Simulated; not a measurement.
# FH2IOSi: reading failed and doubtful runs

Aim: try 3 inputs for FH2IOSi as typed, read how each ends, and find what has to change.

Computed with an electronic-structure code, Gaussian basis. Level: the settings change from run to run.

### 1 The molecule

An earlier PBE0-D4 in a triple-zeta def2 set relaxation fixed the geometry. I takes a core potential in def2 sets; no spin-orbit term is included.

6 atoms, charge 0, spin multiplicity 1.

Atoms are counted from 1 here; the program's logs count them from 0.

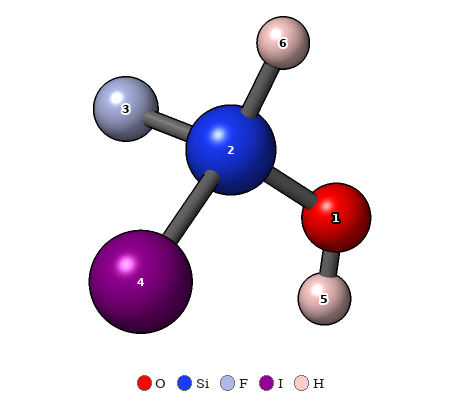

The structure; oxygen red, silicon blue, fluorine light blue, iodine purple, hydrogen pink; atoms are numbered from 1 in the order of the file.

### 2 Attempt 1

Contents of in.yaml:

```yaml
crystal:
  periodic: [false, false, false]
  atoms:
    - {symbol: O, position_ang: [-0.893606, 0.553921, -0.830008]}
    - {symbol: Si, position_ang: [0.376044, 0.120131, 0.077553]}
    - {symbol: F, position_ang: [0.319706, 0.811344, 1.506216]}
    - {symbol: I, position_ang: [0.398457, -2.276502, 0.470395]}
    - {symbol: H, position_ang: [1.644256, 0.863074, -0.311574]}
    - {symbol: H, position_ang: [1.594256, 0.563074, -0.611574]}
basis:
  gaussian: {orbitals: x2c-TZVPPall}
magnetization: {spin_polarized: true, initial_magnetization: 2}
hamiltonian: {xc: {name: BLYP}, dispersion: d4}
accuracy: high
output: {forces: true}
```

Launch:

```bash
$ dft run in.yaml --threads 2 --pin off --events-out ev --progress --plain --max-ram 4352MiB
```

The log of the run:

```text
Functional definition: BLYP
  name "BLYP"
  cite "Becke, Phys. Rev. A 38, 3098 (1988) doi:10.1103/PhysRevA.38.3098"
  cite "Lee, Yang & Parr, Phys. Rev. B 37, 785 (1988) doi:10.1103/PhysRevB.37.785"
  parameter beta = 0.0042
  parameter a = 0.04918
  parameter b = 0.132
  parameter c = 0.2533
  parameter d = 0.349
  exchange = b88_x(beta = beta)
  correlation = lyp_c(a = a, b = b, c = c, d = d)
3150 factors; integrals over basis functions are off by at most 3.3e-8 eV
mean field evaluation 1: about -206308.9104 eV, gradient 6.4e1 eV
mean field evaluation 2: about -206037.2270 eV, gradient 1.6e2 eV
mean field evaluation 4: about -206314.5696 eV, gradient 5.2e1 eV
mean field evaluation 8: about -206325.7803 eV, gradient 1.6e0 eV
mean field evaluation 16: about -206325.7927 eV, gradient 1.3e-2 eV
mean field evaluation 32: about -206325.7927 eV, gradient 8.7e-8 eV
mean field evaluation 64: about -206325.4834 eV, gradient 1.5e-1 eV
mean field -206325.79272158 eV, -7582.3330298727 hartree, gradient 8.8e-8 eV, S^2 2.004743; 8 other end points of the search recorded, 0 dependent functions left out
the calculation of the forces begins
reference -206325.79277109 eV, -7582.3330316924 hartree; 44, 42 occupied and 148, 150 virtual orbitals, 3150 factors
Total energy: -206326.12131847 eV, -7582.3451055858 hartree
Relativity: scalar
Atom 0 at    -0.893606     0.553921    -0.830008 Å, force     0.253073     0.144348     0.091883 eV/Å
Atom 1 at     0.376044     0.120131     0.077553 Å, force    -5.305836    -2.266901     0.376713 eV/Å
Atom 2 at     0.319706     0.811344     1.506216 Å, force     0.612225     0.882543     0.608233 eV/Å
Atom 3 at     0.398457    -2.276502     0.470395 Å, force    -0.626593    -3.055258     0.658932 eV/Å
Atom 4 at     1.644256     0.863074    -0.311574 Å, force     7.288006    30.688970    26.880359 eV/Å
Atom 5 at     1.594256     0.563074    -0.611574 Å, force    -2.220876   -26.393702   -28.616120 eV/Å
Dipole moment:     0.666258    -0.015385     0.018391 e Å
```

It took 37 s on 2 threads of Arm Neoverse V1, shared host; peak memory 0.93 GiB.

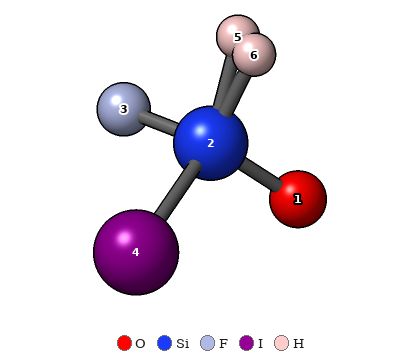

The geometry of this input.

**Diagnosis.** The run converged, but a converged run isn't a right one. One atom was put on top of another. The shortest distance is 0.43 Å (H5–H6), against 0.96 Å in the relaxed molecule. It also asks for charge 0 and multiplicity 3, another species or state than the molecule above. Its energy is no property of the relaxed molecule. Fix: restore the atom's position, and set charge and spin to those of the species named.

### 3 Attempt 2

Contents of in.yaml:

```yaml
crystal:
  periodic: [false, false, false]
  atoms:
    - {symbol: O, position_ang: [-0.893606, 0.553921, -0.830008]}
    - {symbol: Si, position_ang: [0.376044, 0.120131, 0.077553]}
    - {symbol: F, position_ang: [0.319706, 0.811344, 1.506216]}
    - {symbol: I, position_ang: [0.398457, -2.276502, 0.470395]}
    - {symbol: H, position_ang: [-1.752757, 0.164031, -0.658783]}
    - {symbol: H, position_ang: [1.594256, 0.563074, -0.611574]}
basis:
  gaussian: {orbitals: def2-SVP, final_grid: {core_spheres: 1, valence_spheres: 1, degree: 1}}
hamiltonian: {xc: {name: r2SCAN}}
```

The command is unchanged.

The log of the run:

```text
Functional definition: r2SCAN
  name "r2SCAN"
  cite "Furness, Kaplan, Ning, Perdew & Sun, J. Phys. Chem. Lett. 11, 8208 (2020) doi:10.1021/acs.jpclett.0c02405"
  cite "Furness, Kaplan, Ning, Perdew & Sun, J. Phys. Chem. Lett. 11, 9248 (2020) doi:10.1021/acs.jpclett.0c03077"
  parent r2scan
  parameter k0 = 0.174
  parameter k1 = 0.065
  parameter a1 = 4.9479
  exchange = r2scan_x(k0 = k0, k1 = k1, a1 = a1)
  correlation = r2scan_c
919 factors; their error is unknown
mean field evaluation 1: about -20767.7716 eV, gradient 5.5e1 eV
mean field evaluation 2: about -20751.0854 eV, gradient 1.1e2 eV
mean field evaluation 4: about -20772.8002 eV, gradient 6.9e0 eV
mean field evaluation 8: about -20801.1750 eV, gradient 1.6e2 eV
mean field evaluation 16: about -20849.2911 eV, gradient 8.6e0 eV
mean field -20865.52598219 eV, -766.7939366839 hartree, gradient 2.5e-5 eV, S^2 0.000000; 0 other end points of the search recorded, 0 dependent functions left out
reference -20865.52599642 eV, -766.7939372069 hartree; 29, 29 occupied and 53, 53 virtual orbitals, 919 factors
Total energy: -20865.52599642 eV, -766.7939372069 hartree
```

It took 1.4 s on 2 threads of Arm Neoverse V1, shared host.

What is wrong: The run converged, but a converged run isn't a right one. The integration grid is far too coarse. Its energy carries the error of the grid. Fix: drop final_grid and take the default grid.

### 4 Attempt 3

Contents of in.yaml:

```yaml
crystal:
  periodic: [false, false, false]
  atoms:
    - {symbol: O, position_ang: [-1.688672, 1.046759, -1.568488]}
    - {symbol: Si, position_ang: [0.710621, 0.227015, 0.146555]}
    - {symbol: F, position_ang: [0.604156, 1.533218, 2.846337]}
    - {symbol: I, position_ang: [0.752975, -4.301967, 0.888918]}
    - {symbol: H, position_ang: [-3.312232, 0.309973, -1.244920]}
    - {symbol: H, position_ang: [3.012709, 1.064057, -1.155707]}
basis:
  gaussian: {orbitals: def2-mTZVPP}
hamiltonian: {xc: {name: B2GP-PLYP}}
scf: {lower_state_search: light}
```

Same command.

The log of the run:

```text
Functional definition: B2GP-PLYP
  name "B2GP-PLYP"
  cite "Karton, Tarnopolsky, Lamère, Schatz & Martin, J. Phys. Chem. A 112, 12868 (2008) doi:10.1021/jp801805p"
  cite "Becke, Phys. Rev. A 38, 3098 (1988) doi:10.1103/PhysRevA.38.3098"
  cite "Lee, Yang & Parr, Phys. Rev. B 37, 785 (1988) doi:10.1103/PhysRevB.37.785"
  parameter a = 0.65
  parameter c = 0.36
  exchange = (1 - a)*b88_x + a*exact_x
  correlation = (1 - c)*lyp_c + c*(mp2_os + mp2_ss)
1100 factors; integrals over basis functions are off by at most 7.7e-4 eV
mean field evaluation 1: about -20704.5729 eV, gradient 8.3e1 eV
mean field evaluation 2: about -20704.5738 eV, gradient 8.3e1 eV
mean field evaluation 4: about -20622.7433 eV, gradient 1.1e2 eV
mean field evaluation 8: about -20725.1045 eV, gradient 1.6e1 eV
mean field evaluation 16: about -20729.5852 eV, gradient 1.3e0 eV
mean field evaluation 32: about -20728.4151 eV, gradient 1.4e1 eV
mean field evaluation 64: about -20726.8584 eV, gradient 2.7e1 eV
mean field evaluation 96: about -20702.9597 eV, gradient 5.1e1 eV
mean field -20729.78715117 eV, -761.8056266512 hartree, gradient 1.4e-6 eV, S^2 0.000000; 6 other end points of the search recorded, 0 dependent functions left out; unrestricted orbitals would lower it
11 core orbitals not correlated: weight in the atoms' cores, before any rotation towards them, 1.000 or more for the frozen orbitals, at most 0.000 for the correlated occupied ones
reference -20729.78729039 eV, -761.8056317674 hartree; 18, 18 occupied and 92, 92 virtual orbitals, 1100 factors
second order -32.21095373 eV of doubles, -0.00000000 eV of singles
Total energy: -20741.38323373 eV, -762.2317748252 hartree
```

Run time: 12 s. Hardware: 2 threads of Arm Neoverse V1, shared host; peak memory 0.31 GiB.

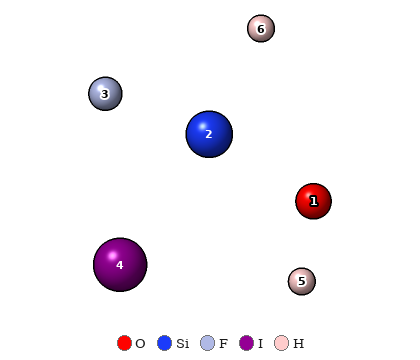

The geometry of this input.

Diagnosis: It ended without an error, which proves nothing about the input. The coordinates are in bohr but typed as ångström. The shortest distance is 1.81 Å (O1–H5), against 0.96 Å in the relaxed molecule. Its energy is no property of the relaxed molecule. Cure: take the coordinates from the file in ångström.

### 5 Summary

```
attempt                  level      ended                                              cause   time
      1      BLYP/x2c-TZVPPall  converged                 one atom was put on top of another   37 s
      2        r2SCAN/def2-SVP  converged             the integration grid is far too coarse  1.4 s
      3  B2GP-PLYP/def2-mTZVPP  converged  the coordinates are in bohr but typed as ångström   12 s
```

In words: 3 converged. The dangerous case is the input that converges on a wrong geometry, charge, spin, basis or grid: often only a look at the input shows it.
